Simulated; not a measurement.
# YbBi₂ClO₄ seen along its three axes

YbBi₂ClO₄, tetragonal, space group P4/mmm (No. 123); a = 3.849 Å and c = 8.863 Å. Cell and atoms were relaxed with PBE with D4 dispersion.

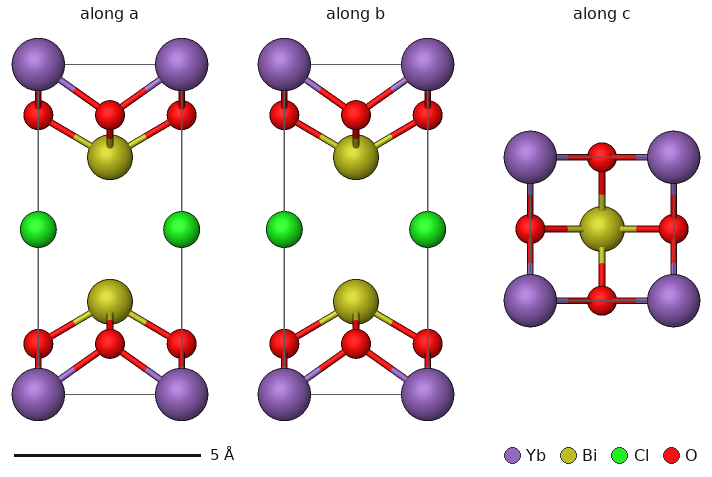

Down c the outline of the cell is a square, 3.85 Å on a side. The other two views show the cell's height c = 8.86 Å.

Atoms that lie behind one another merge in such a view: the 22 balls drawn show at 14 places down a, 14 places down b and 9 places down c.

The run (cell relaxation, PBE+D4, spin-polarised, YbBi2ClO4, 8 atoms, k-mesh 6×6×4, cutoff 420 eV) took 48 s on 8 threads of Arm Neoverse V2, shared host.
